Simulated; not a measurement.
## ThTc₂Si₂: density-of-states calculation

The run: density-of-states calculation of ThTc₂Si₂ (5 atoms in the cell). Method and program: DFT PBEsol+U by linear response, scalar-relativistic, plane waves, PAW, no spin polarisation.

The structure derives from a Materials Project entry. It belongs to a series of runs on one base structure; here: U by linear-response. Figures and captions count atoms from 1; the log counts them from 0 in places.

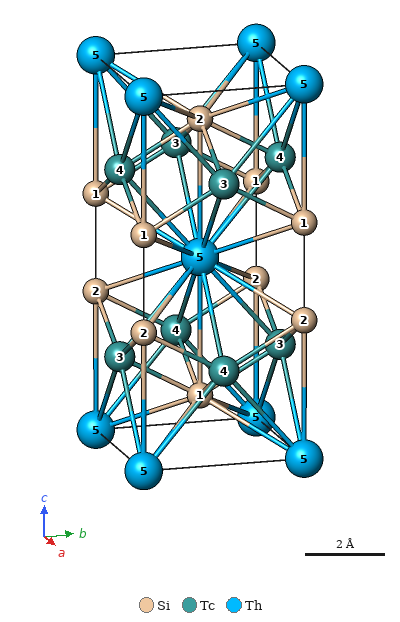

*The input geometry (ball-and-stick view of the cell 2 times as large as that of the calculation, set on its symmetry axes, seen slightly off an axis; atoms are numbered from 1 in the order of the input).*

**Input**
```yaml
crystal:
  lattice:
    - [-2.1304039024, 2.1304039024, 4.9289551894]
    - [2.1304039024, -2.1304039024, 4.9289551894]
    - [2.1304039024, 2.1304039024, -4.9289551894]
  atoms:
    - { symbol: Si, position: [0.6306176743, 0.6306176743, 0.0] }
    - { symbol: Si, position: [0.3693823257, 0.3693823257, 0.0] }
    - { symbol: Tc, position: [0.25, 0.75, 0.5] }
    - { symbol: Tc, position: [0.75, 0.25, 0.5] }
    - { symbol: Th, position: [0.0, 0.0, 0.0] }
basis:
  ecutwfc: 600
  ecutrho_ratio: 5
kpoints:
  mp_grid: { grid: [8, 8, 8] }
hamiltonian:
  xc: pbesol
  hubbard:
    sites: [{ species: Th, l: f, u_eff: linear-response }]
    lr: { qmesh: [2, 2, 2] }
scf:
  occupations: { method: gaussian, width: 0.05 }
output:
  forces: true
  stress: true
  eigenvalues: true
  populations: true
  hubbard: { sites: [{ species: Th, l: f }] }
  dos: { projected: true, de: 0.02 }
  write_density: true
  write_potential: true
  elf: true
  volumetric_format: npy
```

Hardware: 8 threads of Arm Neoverse V1, 24 GiB of memory available, shared host.

Command:
```bash
dft run input.yaml --threads 8 --pin off --max-ram 12288MiB --backend cpu --events-out ev --progress --plain --runs-dir out
```

**The program's output**
```
Warning: output.stress: scf.convergence.dr2_threshold = 1e-7 eV (the SCF's general default) is looser than the 5e-10 eV advised for a printed stress (1e-10 eV for each atom of the cell: 5). What an SCF threshold leaves in a stress goes as its square root, and in the free energy as the threshold itself, and one threshold admits the most on a small cell: of the crystals measured, under no hybrid functional and no lock of the moments, on runs that ended without the residual-converged pass, on stresses that held no estimate of that error, the worst erred by over 100 MPa in a component at 1e-7 eV an atom and by under 5 at 1e-10. Set scf.convergence.dr2_threshold to 5e-10 eV or tighter. The threshold is an SCF's pass mark: one that does not reach it within its budget of iterations ends unconverged, or closes short of it on a stop that the run arms, and scf.convergence.dr2_threshold's page says what that costs each kind of run
Si: projections on atomic orbitals take those of the free atom [Ne] 3s2 3p2, of charge +0.00 (hamiltonian.pseudopotentials.projection_atoms); the dataset's partial waves leave at most 6.1e-8 of an orbital's norm unspanned inside its sphere
Tc: projections on atomic orbitals take those of the free atom [Ar 3d10] 4s2 4p6 4d5 5s2, of charge +0.00 (hamiltonian.pseudopotentials.projection_atoms); the dataset's partial waves leave at most 5.0e-5 of an orbital's norm unspanned inside its sphere
Th: projections on atomic orbitals take those of the free atom [Xe 4f14 5d10] 5f0 6s2 6p6 6d2 7s2, of charge +0.00 (hamiltonian.pseudopotentials.projection_atoms); the dataset's partial waves leave at most 9.8e-5 of an orbital's norm unspanned inside its sphere
Engine: dft, aarch64-unknown-linux-gnu
Pseudopotentials: kind: paw
Pseudopotential: Si, paw, valence charge 4, recommended cutoff 420 eV (normal), Si.paw
Pseudopotential: Tc, paw, valence charge 15, recommended cutoff 500 eV (normal), Tc.paw
Pseudopotential: Th, paw, valence charge 12, recommended cutoff 420 eV (normal), Th.paw
Functional definition: PBEsol
  exchange = pbesol_x
  correlation = pbesol_c
davidson cushion auto → on  (block headroom 5 < Hubbard manifold empty extent 7; pin scf.eigensolver.cushion to override)
LR-U cycle 1: input U_eff = [0.000] eV
Crystal: 5 atoms, lattice volume = 89.483 Å³
Basis set: ecut = 600 eV, 2987 PW (Γ), exchange–correlation on 108×108×108 points (8 copies of the dense FFT grid, shifted against one another)
Bands: 30, of which v1, the nominal top of the filled ones, is band 25 counted from 1 (24 counted from 0)
Symmetry: 16 space group operations
Space group: I4/mmm (ITA 139), of the structure as read, at distance tolerance 4.5e-5 Å
k-points: 59 of 512
Non-local potential: Si, projectors of the file, l = 0: 2, l = 1: 2, l = 2: 2
Non-local potential: Tc, projectors of the file, l = 0: 3, l = 1: 3, l = 2: 2, l = 3: 2
Non-local potential: Th, projectors of the file, l = 0: 3, l = 1: 2, l = 2: 2, l = 3: 3
PAW form: soft (Blöchl's): semilocal exchange-correlation on the pseudo side does not see the compensation charge
PAW frozen core: Si, regenerated for the run's functional, and the local potential with it (the file was generated under x = pbe(κ = 0.804, μ = 0.2195149727645171), c = pbe(β = 0.06672455060314922))
PAW frozen core: Tc, regenerated for the run's functional, and the local potential with it (the file was generated under x = pbe(κ = 0.804, μ = 0.2195149727645171), c = pbe(β = 0.06672455060314922))
PAW frozen core: Th, regenerated for the run's functional, and the local potential with it (the file was generated under x = pbe(κ = 0.804, μ = 0.2195149727645171), c = pbe(β = 0.06672455060314922))
PAW one-centre angular grid: Si, 110 points (default); XC on 64 Gauss nodes
PAW one-centre angular grid: Tc, 590 points (default); XC on 64 Gauss nodes
PAW one-centre angular grid: Th, 590 points (default); XC on 64 Gauss nodes
Initial density: superposition of atomic densities (chi_scale 0.1, normalization cell, long waves kept (reshape's long-wave potential 0.00 eV rms))
Initial wavefunctions: pseudopotential atomic-orbital guess
Functional: x = pbesol(κ = 0.804, μ = 0.12345679012345678), c = pbesol(β = 0.046)
iter 1 solved again at ethr=5.77e-3 eV; its pass at ethr=1.00e-1 eV (dr2=2.88e0 eV) is discarded
SCF iter   1: F=—  HF=-24978.657023 eV  |F-HF|=—  |Δ(HF+E_count)|=         —  Δρ=4.16e-2  dr2=2.86e0  ethr=5.77e-3  ⟨swp⟩=3.1  Hψ=9861  notcnv=0
preconditioner: auto → Kerker (q_TF=auto, 2.476 Å⁻¹)  [metal: Δε(μ)=0.012 eV  Ē_g=7.545 eV  σ=0.050 eV  W_gap=0.14  n_scr=30 (ndim 8)  ℏωp=22.2 eV  f_vac=0.000  D(μ)=2.76/eV (n_scr^D=14)]
SCF iter   2: F=—  HF=-24978.138261 eV  |F-HF|=—  |Δ(HF+E_count)|=   5.19e-1  Δρ=2.56e-2  dr2=1.14e0  ethr=5.72e-3  ⟨swp⟩=2.2  Hψ=3908  notcnv=0  defer=4
iter 3 solved again at ethr=7.50e-5 eV; its pass at ethr=2.28e-3 eV (dr2=3.75e-2 eV) is discarded
SCF iter   3: F=—  HF=-24977.857103 eV  |F-HF|=—  |Δ(HF+E_count)|=   2.81e-1  Δρ=6.74e-3  dr2=4.13e-2  ethr=7.50e-5  ⟨swp⟩=4.4  Hψ=9838  notcnv=0  defer=14
SCF iter   4: F=—  HF=-24977.848283 eV  |F-HF|=—  |Δ(HF+E_count)|=   8.82e-3  Δρ=3.61e-3  dr2=2.13e-2  ethr=7.50e-5  ⟨swp⟩=3.8  Hψ=5237  notcnv=0  defer=3
SCF iter   5: F=—  HF=-24977.846141 eV  |F-HF|=—  |Δ(HF+E_count)|=   2.14e-3  Δρ=1.30e-3  dr2=4.85e-3  ethr=4.26e-5  ⟨swp⟩=4.7  Hψ=4465  notcnv=0  defer=8
SCF iter   6: F=—  HF=-24977.845423 eV  |F-HF|=—  |Δ(HF+E_count)|=   7.18e-4  Δρ=3.57e-4  dr2=2.95e-4  ethr=9.71e-6  ⟨swp⟩=2.8  Hψ=3818  notcnv=0
SCF iter   7: F=—  HF=-24977.845424 eV  |F-HF|=—  |Δ(HF+E_count)|=   9.20e-7  Δρ=1.09e-4  dr2=1.17e-5  ethr=5.90e-7  ⟨swp⟩=4.0  Hψ=4651  notcnv=0
SCF iter   8: F=—  HF=-24977.845422 eV  |F-HF|=—  |Δ(HF+E_count)|=   1.72e-6  Δρ=3.19e-5  dr2=1.50e-6  ethr=2.33e-8  ⟨swp⟩=3.6  Hψ=4523  notcnv=0
SCF iter   9: F=—  HF=-24977.845422 eV  |F-HF|=—  |Δ(HF+E_count)|=   2.72e-7  Δρ=7.96e-6  dr2=1.06e-7  ethr=3.00e-9  ⟨swp⟩=3.8  Hψ=4468  notcnv=0
SCF iter  10: F=—  HF=-24977.845422 eV  |F-HF|=—  |Δ(HF+E_count)|=   1.32e-8  Δρ=1.29e-6  dr2=2.22e-9  ethr=2.12e-10  ⟨swp⟩=4.1  Hψ=4848  notcnv=0
SCF iter  11: F=—  HF=-24977.845422 eV  |F-HF|=—  |Δ(HF+E_count)|=  5.09e-10  Δρ=3.11e-7  dr2=1.39e-10  ethr=4.45e-12  ⟨swp⟩=4.7  Hψ=5533  notcnv=0
SCF iter  12: F=-24977.845422 eV  HF=-24977.845422 eV  |F-HF|=1.46e-11  |Δ(HF+E_count)|=  3.27e-11  Δρ=7.03e-8  dr2=9.38e-12  ethr=1.00e-12  ⟨swp⟩=2.1  Hψ=3612  notcnv=0
SCF 1 converged in 12 iterations: F = -24977.845422 eV  dr2 = 9.38e-12
  greatest PAW one-centre occupation: 0.990 electrons in one spin orbital (limit 2), on the Tc atom at site 3 (counted from 0), in its partial waves of l = 0
LR-U reference ψ shed before the perturbed-orbit SCFs — 0.08 GiB of wavefunction and exchange-operator storage released
NSCF: frozen V_eff on 59 k-points
NSCF: frozen V_eff on 300 k-points
DFPT response loops at q = (0, -0.5, 0) (fractional): preconditioner auto → Kerker (q_TF=auto, 2.476 Å⁻¹) (partly filled bands, converged f_vac=0.000); β = 1.00, the filter's whole step (`scf.mixing.beta` (0.50) is not read by the response loops under this deck's `scf.mixing.preconditioner`; to damp them name `kerker` or `kerker_dos`, under which they read `scf.mixing.beta`, and type it under 1.00, their step now; both keys bind the ground state too); Broyden in place of MSR1
NSCF: frozen V_eff on 190 k-points
DFPT response loops at q = (0, 0, -0.5) (fractional): mixed as the last ones told, above
NSCF: frozen V_eff on 59 k-points
DFPT response loops at q = (0, 0, 0) (fractional): mixed as the last ones told, above
NSCF: frozen V_eff on 118 k-points
DFPT response loops at q = (-0.5, -0.5, -0.5) (fractional): mixed as the last ones told, above
LR-U cycle 1: largest |computed − input| of the U and V asked for = 2.2359 eV
LR-U result after 1 cycle(s), on the 2×2×2 q mesh at shift [0, 0, 0]:
  orbit [4]: n₀ = 0.5742, χ₀ = -0.2799 eV⁻¹, χ = -0.1721 eV⁻¹, U = 2.236 eV (written back: yes)
  q = [0.0000, 0.0000, 0.0000], weight 0.1250: sites [4] shifted on 59 pairs of k-points with 30 bands, 5 passes, the loops' stops and last bands leave some 8.2e-5 eV⁻¹ in χ
  q = [0.0000, 0.0000, -0.5000], weight 0.2500: sites [4] shifted on 95 pairs of k-points with 30 bands, 4 passes, the loops' stops and last bands leave some 8.4e-5 eV⁻¹ in χ
  q = [0.0000, -0.5000, 0.0000], weight 0.5000: sites [4] shifted on 150 pairs of k-points with 30 bands, 5 passes, the loops' stops and last bands leave some 8.5e-5 eV⁻¹ in χ
  q = [-0.5000, -0.5000, -0.5000], weight 0.1250: sites [4] shifted on 59 pairs of k-points with 30 bands, 5 passes, the loops' stops and last bands leave some 7.7e-5 eV⁻¹ in χ
SCF iter   1: F=—  HF=-24978.278921 eV  |F-HF|=—  |Δ(HF+E_count)|=         —  Δρ=4.29e-2  dr2=3.37e0  ethr=3.10e-3  ⟨swp⟩=6.1  Hψ=7359  notcnv=0
preconditioner: auto → Kerker (q_TF=auto, 2.476 Å⁻¹)  [metal: Δε(μ)=0.010 eV  Ē_g=7.722 eV  σ=0.050 eV  W_gap=0.11  n_scr=30 (ndim 8)  ℏωp=22.2 eV  f_vac=0.000  D(μ)=2.75/eV (n_scr^D=14)]
SCF iter   2: F=—  HF=-24977.675507 eV  |F-HF|=—  |Δ(HF+E_count)|=   6.03e-1  Δρ=2.61e-2  dr2=1.25e0  ethr=3.10e-3  ⟨swp⟩=2.8  Hψ=2580  notcnv=0  defer=45
SCF iter   3: F=—  HF=-24977.320064 eV  |F-HF|=—  |Δ(HF+E_count)|=   3.55e-1  Δρ=5.14e-3  dr2=3.61e-2  ethr=2.49e-3  ⟨swp⟩=3.7  Hψ=3029  notcnv=0  defer=45
SCF iter   4: F=—  HF=-24977.317013 eV  |F-HF|=—  |Δ(HF+E_count)|=   3.05e-3  Δρ=3.10e-3  dr2=1.40e-2  ethr=7.22e-5  ⟨swp⟩=3.1  Hψ=3416  notcnv=0  defer=44
SCF iter   5: F=—  HF=-24977.315172 eV  |F-HF|=—  |Δ(HF+E_count)|=   1.84e-3  Δρ=8.96e-4  dr2=6.54e-4  ethr=2.81e-5  ⟨swp⟩=2.4  Hψ=2474  notcnv=0  defer=43
SCF iter   6: F=—  HF=-24977.315026 eV  |F-HF|=—  |Δ(HF+E_count)|=   1.46e-4  Δρ=2.51e-4  dr2=9.30e-5  ethr=1.31e-6  ⟨swp⟩=2.2  Hψ=2473  notcnv=0  defer=43
SCF iter   7: F=—  HF=-24977.314964 eV  |F-HF|=—  |Δ(HF+E_count)|=   6.21e-5  Δρ=5.15e-5  dr2=3.58e-6  ethr=1.86e-7  ⟨swp⟩=2.3  Hψ=2469  notcnv=0  defer=43
SCF iter   8: F=—  HF=-24977.314963 eV  |F-HF|=—  |Δ(HF+E_count)|=   8.95e-7  Δρ=8.39e-6  dr2=1.56e-7  ethr=7.15e-9  ⟨swp⟩=2.1  Hψ=2475  notcnv=0  defer=43
SCF iter   9: F=-24977.314963 eV  HF=-24977.314963 eV  |F-HF|=2.32e-9  |Δ(HF+E_count)|=   2.94e-8  Δρ=1.53e-6  dr2=3.62e-9  ethr=2.00e-10  ⟨swp⟩=14.9  Hψ=14439  notcnv=0
SCF 2 converged in 9 iterations: F = -24977.314963 eV  dr2 = 3.62e-9
SCF converged after 9 iterations
Free energy (F): -24977.314963 eV
Harris-Foulkes:  -24977.314963 eV  (|F-HF|=2.32e-9)
Internal energy: -24977.308894 eV  (E = F + TS)
E sigma→0 (E₀):  -24977.311929 eV
Entropy (-TS):   -0.006069 eV (-1.214 meV/atom)
Fermi energy:    15.674186 eV
--- Per-component energies (eV) ---
  E_band       = -201.517854
  E_kinetic    = 1560.327125
  E_local      = -3924.902830  (includes V_loc(G=0)·N_el)
  E_nonlocal   = 784.103994
  E_hartree    = 1268.771026
  E_xc         = -975.632738
  E_vxc        = -865.289513  (∫ρ·V_xc dr)
  E_hubbard    = 0.452303  (on-site DFT+U / exact-exchange correction)
  E_vhub       = 0.437840  (the Hubbard potential's part of the band-sum identity)
  E_paw        = -19308.909255  (= ΣΔE_a)
  E_vpaw       = -293.735726  (= ΣTr[D̂ρ^β])
  E_aug_tail   = 0.000004  (compensation charges beyond the density's cutoff)
  E_ewald      = -4382.172661
  E_core_change = 0.654139  (= ΣΔE_core)
  E_smearing   = -0.006069  (= −TS)
  E_closure    = 0.000000  (closes the sum)
  Σ components = -24977.314963   (vs F -24977.314963, Δ=0.00e0)
--- Forces (eV/Å), atoms counted from 1 ---
  atom   1  Si    -0.00000000     0.00000000     0.20995126
  atom   2  Si     0.00000000    -0.00000000    -0.20995126
  atom   3  Tc    -0.00000000     0.00000000    -0.00000000
  atom   4  Tc     0.00000000     0.00000000     0.00000000
  atom   5  Th     0.00000000    -0.00000000     0.00000000
  max |Σ_I F_I| component: 2.78e-17 eV/Å
--- Stress (GPa, compression-positive) ---
       -4.410943      -0.000000       0.000000
       -0.000000      -4.410943       0.000000
        0.000000       0.000000      -2.907994
  P = ⅓ Tr σ = -3.9100 GPa (-39.100 kbar)
--- Band table (eV; the first three rows and the last of 59) ---
  k-point 0: bands = ["-50.2694", "-50.2214", "-23.9242", "-22.5469", "-22.5469", "-22.3655", "-22.3010", "-22.2950", "-22.2950", "-1.7348", "-1.7348", "-1.7194", "5.6623", "8.6109", "10.1896", "12.3645", "12.3645", "12.5058", "14.2281", "14.2281", "14.5398", "14.7131", "14.9951", "15.4120", "15.4120", "15.4263", "16.5304", "17.5137", "17.5137", "18.1585"]
  k-point 1: bands = ["-50.2659", "-50.2251", "-23.9227", "-22.5528", "-22.5068", "-22.3605", "-22.3373", "-22.3055", "-22.2911", "-1.7969", "-1.7716", "-1.7137", "5.9979", "8.7009", "10.4891", "11.6967", "12.5514", "12.8388", "13.3866", "13.6139", "14.8499", "15.0684", "15.1187", "15.3439", "15.3970", "15.5165", "16.1417", "17.0353", "17.8445", "18.1667"]
  k-point 2: bands = ["-50.2572", "-50.2338", "-23.9191", "-22.5668", "-22.4382", "-22.4089", "-22.3483", "-22.3163", "-22.2817", "-1.9163", "-1.8586", "-1.7005", "6.6960", "8.9070", "10.5448", "11.6914", "12.1004", "13.0121", "13.2301", "13.3053", "14.7897", "14.8046", "14.8559", "15.0701", "15.5083", "15.7708", "15.7902", "17.0938", "18.3588", "18.3834"]
  k-point 58: bands = ["-50.2693", "-50.2234", "-23.9403", "-22.5463", "-22.5463", "-22.3454", "-22.2986", "-22.2952", "-22.2952", "-1.8282", "-1.7194", "-1.7194", "6.6459", "7.5985", "10.6386", "11.9488", "11.9488", "12.5991", "12.9762", "13.3108", "13.7441", "13.7441", "16.5141", "16.5881", "16.6603", "16.6603", "17.8987", "18.1579", "18.3014", "18.6636"]
Occupation matrices written to [file]
--- Löwdin populations: 5 sites ---
  site symbol       q [e]
     0     Si      4.1001
     1     Si      4.1001
     2     Tc     14.8050
     3     Tc     14.8050
     4     Th     11.8171
  spilling = 0.007454 (of n_electrons = 50.000000)
--- Occupation matrices: 1 shell (run DFT+U table (all-electron-ortho-atomic); ε = 3.32e-4) ---
  Th4 f_5F: site group D4h (4/mmm)
  Th4 f_5F -      Tr n = 0.2088  λ = 0.022 0.022 0.025 0.033 0.034 0.036 0.036  [2× x(x2-3y2) 0.46 Eu(1.00) | z(x2-y2) 1.00 B2u(1.00) | z3 1.00 A2u(1.00) | xyz 1.00 B1u(1.00) | 2× xz2 0.46 Eu(1.00)]
  Tr n, λ and their labels are of the run-group-symmetrised matrices; stabiliser: 32 of 32 elements of G0×{1,Θ} (closed), max defect 1.7e-16 at τ = 7.0e-5
```

**File populations.tsv**
```
# site	symbol	l	j	q
# orbitals = lowdin
# n_electrons = 50.000000
# spilling = 0.007454
# projection_atom_Si: [Ne] 3s2 3p2
# projection_atom_Tc: [Ar 3d10] 4s2 4p6 4d5 5s2
# projection_atom_Th: [Xe 4f14 5d10] 5f0 6s2 6p6 6d2 7s2
0	Si	0_3S	-	1.233188
0	Si	1_3P	-	2.866933
1	Si	0_3S	-	1.233188
1	Si	1_3P	-	2.866933
2	Tc	0_4S	-	1.935557
2	Tc	0_5S	-	0.540304
2	Tc	1_4P	-	5.978203
2	Tc	2_4D	-	6.350920
3	Tc	0_4S	-	1.935557
3	Tc	0_5S	-	0.540304
3	Tc	1_4P	-	5.978203
3	Tc	2_4D	-	6.350920
4	Th	0_6S	-	1.934469
4	Th	0_7S	-	0.590620
4	Th	1_6P	-	5.955933
4	Th	2_6D	-	2.915800
4	Th	3_5F	-	0.420262
```

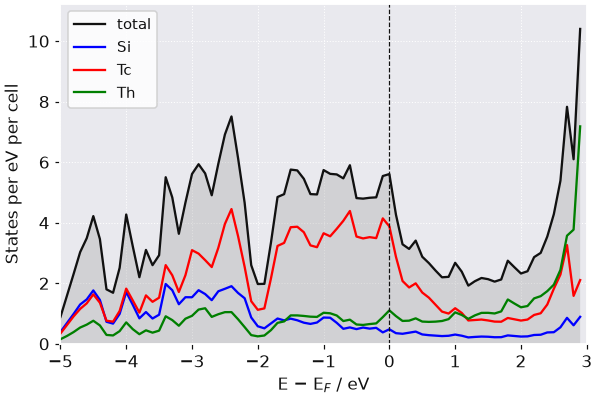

*Density of states (projected on Löwdin-orthogonalised atomic shells), with energies from the Fermi level.*

There are states at the Fermi level: a metal at this level of theory.

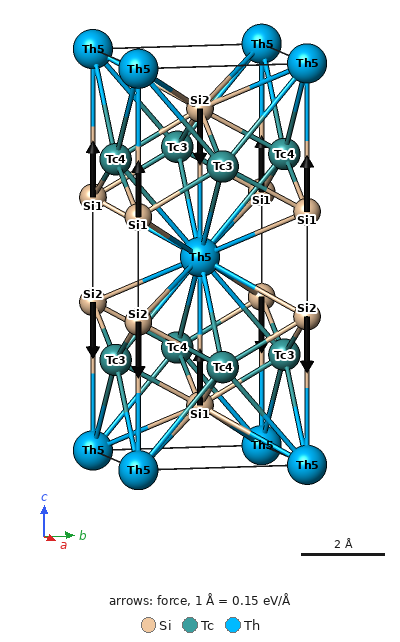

*Forces on the atoms as black arrows (ball-and-stick view of the cell 2 times as large as that of the calculation, set on its symmetry axes, seen slightly off an axis; atoms are numbered from 1 in the order of the input).*

The largest act on Si1, Si2 (0.21 eV/Å). The geometry is not a stationary point of this energy.

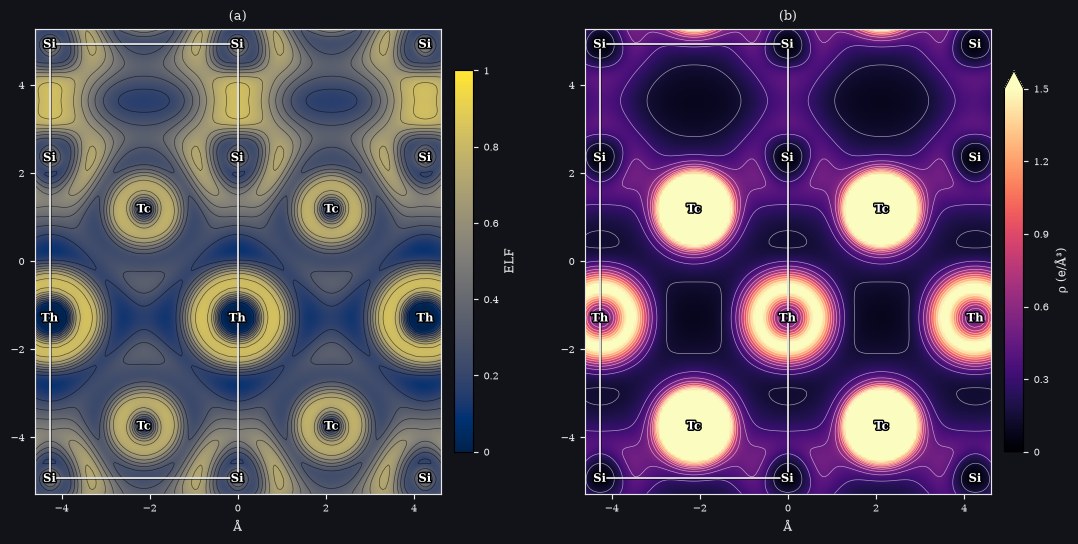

*(a) electron localisation function; (b) valence pseudo-density on the (100) plane of the conventional cell.*

Atoms in the plane: Si, Tc and Th. Si–Tc (2.43 Å): ρ is about 0.52 e/Å³ halfway; the ELF is about 0.40 at the midpoint. Th–Tc (3.26 Å): the density is about 0.2 e/Å³ at the midpoint; the ELF is about 0.20 at the midpoint; no shared electron pair. Th–Si (3.64 Å): ρ is about 0.14 e/Å³ halfway; the ELF peaks at about 0.55 in the valence shell of Si, 1.0 Å from its nucleus, and drops to about 0.10 between the two atoms; no shared pair; the contact is polar. Away from the nuclei the density in this plane falls to 0.09 e/Å³ at its lowest. The strong features right at Tc and Th lie inside the PAW spheres (semicore, d or f shells) and say nothing about bonding. The fields are those of the smooth PAW valence density.

**Key numbers**

| quantity | value |
| --- | --- |
| outcome | converged |
| space group (tolerance 0.01 Å) | I4/mmm (139) |
| electrons treated | 50 |
| free energy | −24977.3150 eV |
| Fermi energy | 15.674 eV |
| gap on the k-point mesh | none (metallic) |
| pressure | −3.91 GPa |
| largest force (length of the vector) | 0.210 eV/Å |
| wall time | 80 s (CPU time 9.9 min) |
| peak memory | 2 GiB |

**Remarks**

Warnings of the run: the SCF threshold is looser than advised for the printed stress. Spin–orbit coupling is left out, which matters for Th.
